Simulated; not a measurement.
# Vibrational spectrum of crystalline NaF

Villiaumite (NaF, space group Fm3̄m, No. 225), with a = 4.629 Å. The phonons were computed with PBEsol by finite displacements in a 4 × 4 × 4 supercell, at the computed lattice constants. The density of states beside it is slightly smoothed.

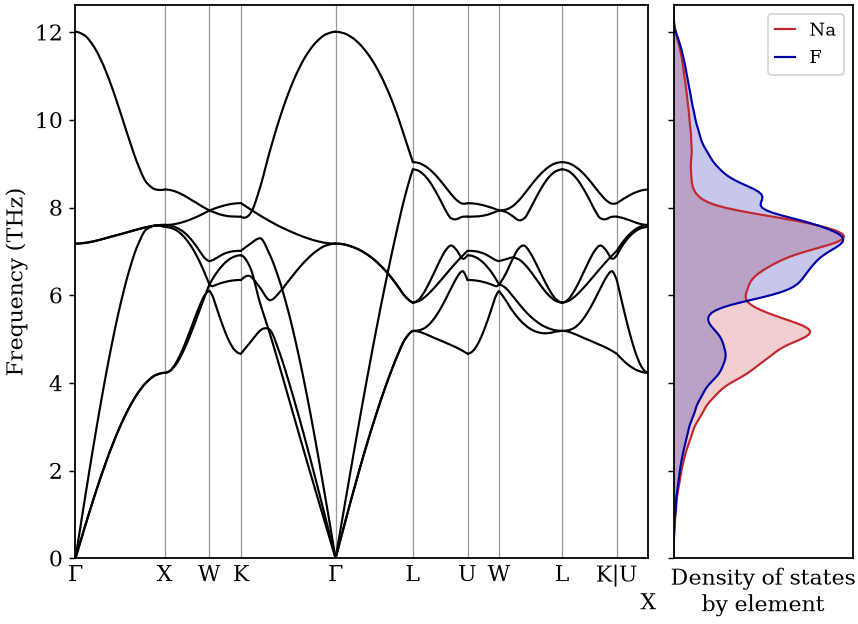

## Read from the plot

1. Which of the acoustic branches coincide along a line from Γ?
2. What is the highest frequency on the path, in THz and in cm⁻¹?
3. How many atoms does the primitive cell hold, judging by the number of branches?
4. What do the slopes of the acoustic branches at Γ tell?

## Answers

1. Along Γ–X, for example, the two lowest branches coincide: they are the transverse acoustic pair, which reaches 4.23 THz at X.
2. 12.01 THz, which is 401 cm⁻¹.
3. Two: there are 6 branches, three for each atom.
4. The slopes of the acoustic branches next to Γ give speeds of sound towards X of 3.2 km/s for the two transverse waves and 6.0 km/s for the longitudinal one.

Close to Γ the long-range electric field of the longitudinal optical vibrations matters: towards X the highest mode starts at 12.01 THz, while without that field no zone-centre mode would lie above 7.18 THz.

Measured cost: 2.4 min on 1 × NVIDIA GB200 with 18 threads of Arm Neoverse V2, shared host (finite-displacement phonons and thermal conductivity, PBEsol, NaF, 2 atoms in the unit cell, k-mesh 8×8×8, cutoff 420 eV, supercell 4×4×4, third-order supercell 4×4×4, dense mesh 23×23×23).
